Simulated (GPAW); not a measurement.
**Optical response of In2Cu**

Aim: the dielectric function of In2Cu, and the optical constants that follow from it.

Program: GPAW 26.7.0. Level of theory: DFT, revPBE, plane-wave PAW (GPAW data sets), scalar-relativistic, RPA, optical limit. Results are calculated unless marked as measured.

## (1) The starting structure

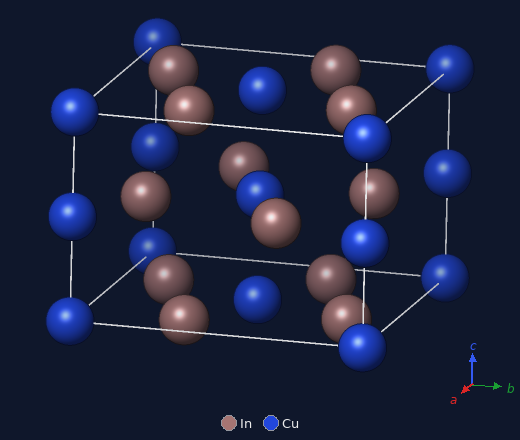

The starting structure, seen slightly off an axis (indium brown, copper blue). This picture shows the conventional cell, with its axes. Some periodic images of atoms are drawn too.

## (2) Ground state

The self-consistent density comes first; it also tells whether there is a gap, which decides the occupations and the need for a Drude term.

This step: DFT, revPBE, plane-wave PAW (GPAW data sets), scalar-relativistic, ground state (GPAW 26.7.0).

gs.py

```python
from ase import Atoms
from ase.dft.bandgap import bandgap
from gpaw import GPAW, PW, FermiDirac

atoms = Atoms(['In', 'In', 'In', 'In', 'Cu', 'Cu'],
              cell=[[-3.59326900, 3.59326900, 2.55047000],
                    [3.59326900, -3.59326900, 2.55047000],
                    [3.59326900, 3.59326900, -2.55047000]],
              scaled_positions=[[0.65287050, 0.84712950, 0.50000000],
                                [0.34712950, 0.15287050, 0.50000000],
                                [0.84712950, 0.34712950, 0.19425900],
                                [0.15287050, 0.65287050, 0.80574100],
                                [0.50000000, 0.50000000, 0.00000000],
                                [0.00000000, 0.00000000, 0.00000000]],
              pbc=[True, True, True])
atoms.calc = GPAW(mode=PW(450), xc='revPBE', kpts={'size': (6, 6, 6), 'gamma': True},
                  occupations=FermiDirac(0.05), maxiter=150, txt='gs.txt')
print('energy (eV)', atoms.get_potential_energy())
print('Fermi level (eV)', atoms.calc.get_fermi_level())
print('valence electrons', atoms.calc.get_number_of_electrons())
print('gap (eV)', bandgap(atoms.calc, output=None)[0])
print('direct gap (eV)', bandgap(atoms.calc, direct=True, output=None)[0])
atoms.calc.write('gs.gpw')
```

Launch:

```
> OMP_NUM_THREADS=1 python gs.py
```

Numbers of over 12 decimals in the logs are rounded to 6 here.

The log of the run:

```text
__  _  _
 | _ |_)|_||  |
 |__||  | ||/\| - 26.7.0

Versions:
  Python: 3.12.14
  ASE:    3.29.0
  Numpy:  2.5.5
  Scipy:  1.18.1
  Libxc:  7.0.0

Input parameters:
  mode=PW(ecut=450.000000),
  kpts=MonkhorstPack(size=(6, 6, 6), gamma=True),
  maxiter=150,
  occupations=Occupations(name='fermi-dirac', width=0.05, fixmagmom=False),
  xc=XC(name='revPBE')

Diagonalizing LCAO Hamiltonian
Converting LCAO to pw mode

         In
          Cu     In

              In
          Cu          In

Atoms  # Å, Bohr magnetons
|   | symbol |         x |        y |         z |    initial magnetic moments |
| 0 |     In |  2.494659 | 1.098610 |  2.550470 | ( 0.0000,  0.0000,  0.0000) |
| 1 |     In |  1.098610 | 2.494659 |  0.000000 | ( 0.0000,  0.0000,  0.0000) |
| 2 |     In | -1.098610 | 2.494659 |  2.550470 | ( 0.0000,  0.0000,  0.0000) |
| 3 |     In |  4.691879 | 1.098610 | -0.000000 | ( 0.0000,  0.0000,  0.0000) |
| 4 |     Cu |  0.000000 | 0.000000 |  2.550470 | ( 0.0000,  0.0000,  0.0000) |
| 5 |     Cu |  0.000000 | 0.000000 |  0.000000 | ( 0.0000,  0.0000,  0.0000) |

Unit cell  # Å
| periodic |         x |         y |         z |  lengths |     angles |
|      yes | -3.593269 |  3.593269 |  2.550470 | 5.685777 | 101.608029 |
|      yes |  3.593269 | -3.593269 |  2.550470 | 5.685777 | 101.608029 |
|      yes |  3.593269 |  3.593269 | -2.550470 | 5.685777 | 126.696031 |

Number of symmetries: 8
Symmetry operations  # r_c * U_cc + t_c -> r_c
|   | kind |            matrix            |
| 0 |  C4  |  1, 1, 1,  0, 0,-1, -1, 0, 0 |
| 1 |  E   |  1, 0, 0,  0, 1, 0,  0, 0, 1 |
| 2 |  C2  |  0, 1, 0,  1, 0, 0, -1,-1,-1 |
| 3 |  S4  |  0, 0, 1, -1,-1,-1,  0, 1, 0 |
| 4 |  C4  |  0, 0,-1,  1, 1, 1,  0,-1, 0 |
| 5 |  σ   |  0,-1, 0, -1, 0, 0,  1, 1, 1 |
| 6 |  i   | -1, 0, 0,  0,-1, 0,  0, 0,-1 |
| 7 |  S4  | -1,-1,-1,  0, 0, 1,  1, 0, 0 |

BZ-sampling:
  Number of BZ points: 216
  Number of IBZ points: 36

  Monkhorst-Pack size: [6, 6, 6]
  Monkhorst-Pack shift: [0.083333, 0.083333, 0.083333]

K-points  # in reciprocal-cell coordinates
|     |                                coordinates |     weight |
|   0 | (  0.00000000,   0.00000000,   0.00000000) | 0.00462963 |
|   1 | (  0.16666667,  -0.16666667,   0.00000000) | 0.01851852 |
|   2 | (  0.16666667,  -0.16666667,   0.16666667) | 0.01851852 |
|   3 | (  0.16666667,   0.00000000,   0.00000000) | 0.03703704 |
|   4 | (  0.16666667,   0.16666667,  -0.16666667) | 0.00925926 |
|   5 | (  0.33333333,  -0.33333333,  -0.16666667) | 0.01851852 |
|   6 | (  0.33333333,  -0.33333333,   0.00000000) | 0.01851852 |
|   7 | (  0.33333333,  -0.33333333,   0.16666667) | 0.01851852 |
|   8 | (  0.33333333,  -0.33333333,   0.33333333) | 0.01851852 |
|   9 | (  0.33333333,  -0.16666667,  -0.16666667) | 0.03703704 |
| ... |                                            |            |
|  35 | (  0.50000000,   0.50000000,   0.50000000) | 0.00462963 |

Plane wave coefficients: 2876
Cutoff: 450.000000 eV

Spin-components: 1 (collinear spins)
Bands:           49
Projectors:      36
Spin-degeneracy: 2
Datatype:        complex128

Parallelization:
  kpt:    1
  domain: 1
  band:   1

Density:
  Valence electrons: 74.0
  Components: 1
  Grid points: [28 28 28]
  Charge: 0.0  # |e|

Potential:
  Grid points: [28 28 28]

species:
  In:
    name:    Indium
    id:
    Z:       49.0
    valence: 13
    core:    36
    charge:  0.0  # [|e|]
    compensation charges:
      type: gauss
      rc: 0.36  # [Å]
      lmax: 2
    cutoffs:
      filter: 2.09  # [Å]
      core: 2.48  # [Å]
    projectors
    | kind |    occ | energy [eV] | rcut [Å] |
    |   5s |  2.000 |      -8.129 |    1.185 |
    |   5p |  1.000 |      -2.456 |    1.244 |
    |   4d | 10.000 |     -18.611 |    1.148 |
    |    s |        |      19.083 |    1.185 |
    |    p |        |      24.755 |    1.244 |
    |    d |        |       8.601 |    1.148 |

    Using partial waves for In as LCAO basis

  Cu:
    name:    Copper
    id:
    Z:       29.0
    valence: 11
    core:    18
    charge:  0.0  # [|e|]
    compensation charges:
      type: gauss
      rc: 0.33  # [Å]
      lmax: 2
    cutoffs:
      filter: 2.06  # [Å]
      core: 2.43  # [Å]
    projectors
    | kind |    occ | energy [eV] | rcut [Å] |
    |   4s |  1.000 |      -4.507 |    1.164 |
    |   4p |  0.000 |      -0.684 |    1.164 |
    |   3d | 10.000 |      -4.958 |    1.058 |
    |    s |        |      22.704 |    1.164 |
    |    p |        |      26.527 |    1.164 |
    |    d |        |      22.253 |    1.058 |

    Using partial waves for Cu as LCAO basis

Reference energy: -729977.942736  # eV

eigensolver:
  PPCG
  Converge bands: occupied
  niter=2

density mixing:
  MSR1-Mixer
  Pratt-step length: 0.05
  Maximum mixing coefficient: 0.75
  Old densities: 10
  SVD Regularization: 0.005
  Good broyden scale: 1.0
  Trust region scale: 1.0
  Backstep threshold: 4.0
  History deletion threshold: 6.0
  Fourier metric: weight=20.0, sigma=0.015

occupation numbers:
  Fermi-Dirac:
    width: 0.0500  # eV

poisson solver:
  ecut: 3600.000000  # eV

xc functional:
  name: revPBE with 2 nearest neighbor stencil

convergence criteria:
- Maximum [total energy] change in last 3 cyles: 0.0005 eV / valence electron
- Maximum integral of absolute [dens]ity change: 0.0001 electrons / valence electron
- Maximum integral of absolute [eigenst]ate change: 4e-08 eV^2 / valence electron
maximum number of iterations: 150

SCF iterations
|iter     |      energy | eigst |  dens |
|iter:   1||  -17.614006 | -0.25 |       |
|iter:   2||  -16.367697 | -1.64 | -1.19 |
|iter:   3||  -15.660222 | -1.84 | -1.33 |
|iter:   4||  -15.514107 | -2.33 | -1.59 |
|iter:   5||  -15.495372 | -3.28 | -1.94 |
|iter:   6||  -15.489489c| -3.56 | -2.21 |
|iter:   7||  -15.489221c| -4.36 | -2.98 |
|iter:   8||  -15.489138c| -4.99 | -3.47 |
|iter:   9||  -15.489131c| -5.64 | -3.67 |
|iter:  10||  -15.489138c| -6.31 | -4.07c|
|iter:  11||  -15.489137c| -7.23 | -4.39c|
|iter:  12||  -15.489136c| -7.87c| -4.81c|

Converged in 12 steps
SCF loop duration: 123.033 s (10.253 s/step)
Energy contributions relative to reference atoms: (reference = -729977.942736)

Energy contributions:
  Kinetic:          24.632732
  Coulomb:         -25.933904
  Zero:              1.246880
  External:          0.000000
  Xc:              -15.423530
  Entropy:          -0.022627
  Spinorbit:         0.000000
  ----------------------------
  Free energy:     -15.500449
  Extrapolated:    -15.489136

dipole moment: (-15.557972, -15.557972, -0.000002)  # |e|*Ang

Fermi level: 7.053
Eigenvalues  # (at kpt = [0.000, 0.000, 0.000])
| band index |      eig [eV] | occ [0-2] |
|          0 |        -7.650 |     2.000 |
|        ... |               |           |
|         29 |         4.214 |     2.000 |
|         30 |         4.255 |     2.000 |
|         31 |         4.707 |     2.000 |
|         32 |         4.707 |     2.000 |
|         33 |         4.780 |     2.000 |
|         34 |         5.337 |     2.000 |
|         35 |         6.649 |     1.999 |
|         36 |         6.649 |     1.999 |
|         37 |         7.128 |     0.367 |
|         38 |         7.473 |     0.000 |
|         39 |         7.902 |     0.000 |
|         40 |         7.902 |     0.000 |
|         41 |         8.264 |     0.000 |
|         42 |         8.287 |     0.000 |
|         43 |        10.242 |     0.000 |
|         44 |        10.820 |     0.000 |
|        ... |               |           |
|         48 |        17.878 |     0.000 |

No gap
No difference between direct/indirect transitions

--- standard output ---
energy (eV) -15.489136
Fermi level (eV) 7.052963
valence electrons 74.0
gap (eV) 0.0
direct gap (eV) 0.0
```

Run time: 2.1 min. Hardware: 1 thread of Arm Neoverse V2, shared host; peak memory 0.27 GiB.

Numbers from this step:

* energy: -15.49 eV
* Fermi energy: 7.053 eV
* electrons: 74

There are states at the Fermi level within the smearing, so the occupations stay smeared and the carriers get a Drude term.

## (3) Bands for the response

The response needs many more empty bands than the density does.

This step: DFT, revPBE, plane-wave PAW (GPAW data sets), scalar-relativistic, bands at fixed density (GPAW 26.7.0).

nscf.py

```python
from ase.dft.bandgap import bandgap
from gpaw import GPAW, FermiDirac

calc = GPAW('gs.gpw').fixed_density(kpts={'size': (8, 8, 8), 'gamma': True}, nbands=86, convergence={'bands': 80},
                                    occupations=FermiDirac(0.05), txt='nscf.txt')
print('gap (eV)', bandgap(calc, output=None)[0])
print('direct gap (eV)', bandgap(calc, direct=True, output=None)[0])
print('top band over the Fermi level (eV)', min(calc.get_eigenvalues(kpt=k)[79] for k in range(len(calc.get_ibz_k_points()))) - calc.get_fermi_level())
calc.write('full.gpw', mode='all')
```

Launch:

```
> OMP_NUM_THREADS=1 python nscf.py
```

The log of the run:

```text
Diagonalizing LCAO Hamiltonian
Converting LCAO to pw mode
convergence criteria:
- Maximum integral of absolute [eigenst]ate change: 4e-08 eV^2 / valence electron
maximum number of iterations: 150

SCF iterations
|iter     |      energy | eigst |  dens |
|iter:   1||             | +3.02 |       |
|iter:   2||             | +1.74 |       |
|iter:   3||             | +0.93 |       |
|iter:   4||             | +0.04 |       |
|iter:   5||             | -0.68 |       |
|iter:   6||             | -1.37 |       |
|iter:   7||             | -1.87 |       |
|iter:   8||             | -2.37 |       |
|iter:   9||             | -2.79 |       |
|iter:  10||             | -3.21 |       |
|iter:  11||             | -3.57 |       |
|iter:  12||             | -3.90 |       |
|iter:  13||             | -4.26 |       |
|iter:  14||             | -4.64 |       |
|iter:  15||             | -5.07 |       |
|iter:  16||             | -5.39 |       |
|iter:  17||             | -5.77 |       |
|iter:  18||             | -6.11 |       |
|iter:  19||             | -6.48 |       |
|iter:  20||             | -6.74 |       |
|iter:  21||             | -7.06 |       |
|iter:  22||             | -7.35 |       |
|iter:  23||             | -7.65c|       |
SCF steps: 23
  __  _  _
 | _ |_)|_||  |
 |__||  | ||/\| - 26.7.0

Versions:
  Python: 3.12.14
  ASE:    3.29.0
  Numpy:  2.5.5
  Scipy:  1.18.1
  Libxc:  7.0.0

Input parameters:
  mode=PW(ecut=450.000000),
  convergence={'bands': 80},
  gpts=array([28, 28, 28]),
  kpts=MonkhorstPack(size=(8, 8, 8), gamma=True),
  maxiter=150,
  nbands=86,
  occupations=Occupations(name='fermi-dirac', width=0.05, fixmagmom=False),
  parallel={},
  xc=XC(name='revPBE')

--- standard output ---
gap (eV) 0.0
direct gap (eV) 0.0
top band over the Fermi level (eV) 20.732611
```

It took 12 min on 1 thread; peak memory 0.56 GiB.

(Continued in part 2 of 2.)

[Machine, clock and banner lines and Python warnings are left out of the logs.]

[Logs are printed without paths, hosts, clocks, repeated set-up lines and the standing remarks that a program may print on its own settings, such as how far it seeks lower states.]

[Hosts, paths, dates, database ids (printed as entryN), source tags and the programs' standing remarks are cut or masked in the printed files.]
